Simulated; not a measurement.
## Energy of Al along a strain of the cell

System: Al (2 atoms in the cell).
Method: DFT LDA, scalar-relativistic, plane waves, PAW, PAW set soft_1, no spin polarisation.

The 6 runs differ only in the geometry, by a strain of the cell at fixed fractional positions. Against run 4, the strain is εxx = 0.87 η, εyy = 0.87 η and εzz = η. The structure derives from a Materials Project entry.

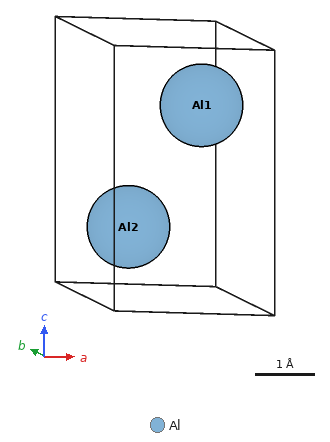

Figure 1. The structure of run 4 (spheres-only view of the cell of the calculation, seen slightly off an axis; atoms are numbered from 1 in the order of the input).

### Input of run 4
```yaml
crystal:
  lattice:
    - [2.7534, 0.0, 0.0]
    - [-1.3767, 2.3845143468, 0.0]
    - [0.0, 0.0, 4.5925]
  atoms:
    - { symbol: Al, position: [0.6666666667, 0.3333333333, 0.75] }
    - { symbol: Al, position: [0.3333333333, 0.6666666667, 0.25] }
basis:
  ecutwfc: 420
kpoints:
  mp_grid: { grid: [18, 18, 10] }
hamiltonian:
  xc: lda
  pseudopotentials: { kind: paw, paw: { folder: soft_1 } }
scf:
  occupations: { method: gaussian, width: 0.15 }
output:
  forces: true
  stress: true
  eigenvalues: true
```

Command:
```bash
dft run input.yaml --threads 1 --pin off --max-ram 2048MiB --backend cpu --events-out ev --progress --plain --runs-dir out
```

Lattice vectors (Å) and fractional positions of run 4:
```
   2.753400    0.000000    0.000000
  -1.376700    2.384514    0.000000
   0.000000    0.000000    4.592500
Al  0.666667  0.333333  0.750000
Al  0.333333  0.666667  0.250000
```

Run 3 differs from it as follows:
```diff
-    - [2.7534, 0.0, 0.0]
-    - [-1.3767, 2.3845143468, 0.0]
-    - [0.0, 0.0, 4.5925]
+    - [2.7044, 0.0, 0.0]
+    - [-1.3522, 2.342079102, 0.0]
+    - [0.0, 0.0, 4.4988]
```

### Results, with one run withheld

```csv
run,strain parameter η (%),"free energy per atom, from the lowest run given (meV)",pressure (GPa)
1,−6.1224,239.20,30.19
2,−4.0819,120.73,19.79
3,−2.0397,?,?
4,0.0000,1.62,5.05
5,4.0827,0.00,−3.84
6,10.2042,137.58,−10.35
```

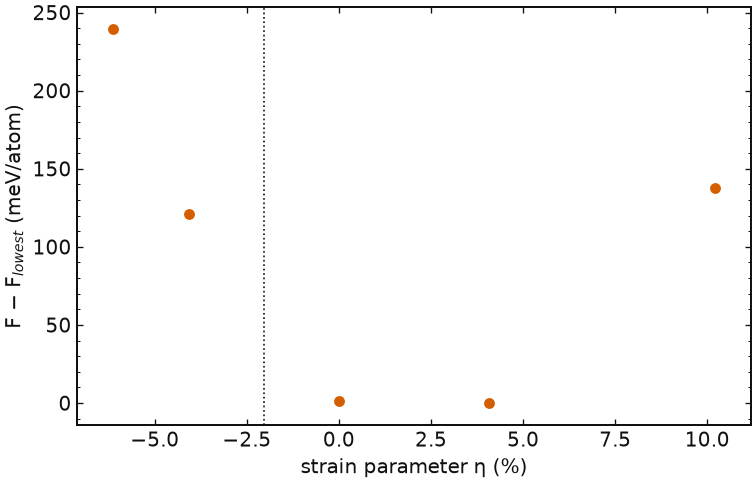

Figure 2. Free energy per atom of the runs given; the dotted line marks run 3.

Fit the runs given and predict run 3.

A cubic polynomial in the coordinate, fitted to the 5 runs given, misses them by at most 0.69 meV per atom. With x = η − 0.8165, it reads F = −7.4786 − 7.5459 x + 3.3577 x² − 0.096765 x³ (meV per atom). At run 3 it gives 43.72 meV per atom, and the run itself gives 43.67. The fit has its minimum at η = 2.0008 %.

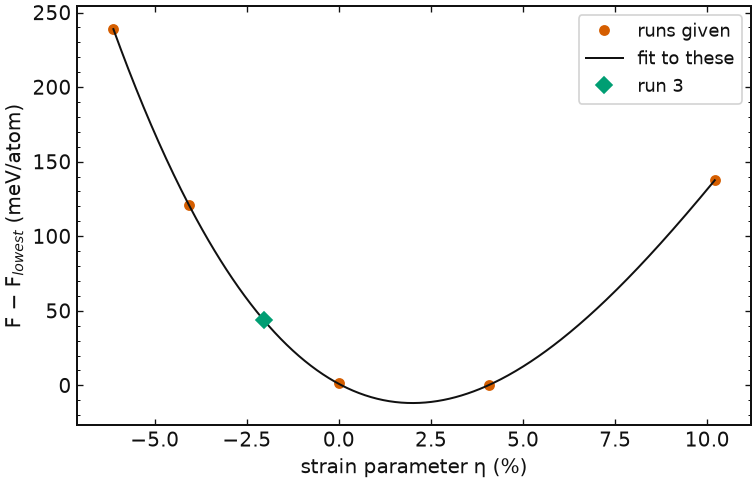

Figure 3. The fit and the withheld run.

### Output, shortened to warnings, some set-up lines, iterations and results (run 3)
```
Warning: [file] the record states the generating functional pbe (its physics header spells it `PBE`), which answers neither for hamiltonian.xc's functional nor for the lda family's — results may be inconsistent (PPs are generated against a specific XC)
Basis set: ecut = 420 eV, 549 PW (Γ)
Symmetry: 24 space group operations
k-points: 222 of 3240
Initial density: superposition of atomic densities (chi_scale 0.1, normalization cell)
[...]
SCF iter   1: F=—  HF=-1025.723236 eV  |F-HF|=—  |Δ(HF+E_count)|=         —  Δρ=2.35e-2  dr2=1.57e-1  ethr=3.10e-3  ⟨swp⟩=4.8  Hψ=12486  notcnv=0
SCF iter   2: F=—  HF=-1025.627374 eV  |F-HF|=—  |Δ(HF+E_count)|=   9.59e-2  Δρ=1.53e-2  dr2=6.70e-2  ethr=2.62e-3  ⟨swp⟩=1.0  Hψ=3336  notcnv=0
SCF iter   3: F=—  HF=-1025.577805 eV  |F-HF|=—  |Δ(HF+E_count)|=   4.96e-2  Δρ=4.85e-4  dr2=5.62e-5  ethr=1.12e-3  ⟨swp⟩=1.0  Hψ=1516  notcnv=0
SCF iter   4: F=—  HF=-1025.577632 eV  |F-HF|=—  |Δ(HF+E_count)|=   1.73e-4  Δρ=4.35e-5  dr2=2.05e-7  ethr=9.36e-7  ⟨swp⟩=2.0  Hψ=2198  notcnv=0
SCF iter   5: F=-1025.577632 eV  HF=-1025.577632 eV  |F-HF|=4.12e-10  |Δ(HF+E_count)|=   1.32e-8  Δρ=3.85e-6  dr2=1.70e-9  ethr=1.67e-9  ⟨swp⟩=5.5  Hψ=8387  notcnv=0
SCF 1 converged in 5 iterations: F = -1025.577632 eV  dr2 = 1.70e-9
SCF converged after 5 iterations
Free energy (F): -1025.577632 eV
Harris-Foulkes:  -1025.577632 eV  (|F-HF|=4.12e-10)
Internal energy: -1025.567697 eV  (E = F + TS)
E sigma→0 (E₀):  -1025.572664 eV
Entropy (-TS):   -0.009935 eV (-4.968 meV/atom)
Fermi energy:    9.332096 eV
--- Per-component energies (eV) ---
  E_band       = 27.085344
  E_kinetic    = 49.739670
  E_local      = 24.346519  (includes V_loc(G=0)·N_el)
  E_nonlocal   = 22.222667
  E_hartree    = 0.249418
  E_xc         = -76.907014
  E_vxc        = -61.609394  (∫ρ·V_xc dr)
  E_paw        = -890.940335  (= ΣΔE_a)
  E_vpaw       = -8.112921  (= ΣTr[D̂ρ^β])
  E_aug_tail   = -0.000007  (compensation charges beyond the density's cutoff)
  E_ewald      = -154.390048
  E_core_change = 0.111433  (= ΣΔE_core)
  E_smearing   = -0.009935  (= −TS)
  E_closure    = -0.000000  (closes the sum)
  Σ components = -1025.577632   (vs F -1025.577632, Δ=0.00e0)
--- Forces (eV/Å), atoms counted from 1 ---
  atom   1  Al    -0.00000000     0.00000000     0.00000000
  atom   2  Al     0.00000000    -0.00000000     0.00000000
  max |Σ_I F_I| component: 0.00e0 eV/Å
--- Stress (GPa, compression-positive) ---
       11.717790       0.000000       0.000000
       -0.000000      11.717790       0.000000
        0.000000       0.000000      11.187802
  P = ⅓ Tr σ = 11.5411 GPa (115.411 kbar)
```

Warnings of the run: the PAW datasets were made with another functional.

Timing: 6 timed runs behind this (LDA single point; inputs of 2 atoms) took 1.8 to 2.9 s of wall time each (median 2 s), on one thread of Arm Neoverse V2. The hosts were shared, and the program was a development build.
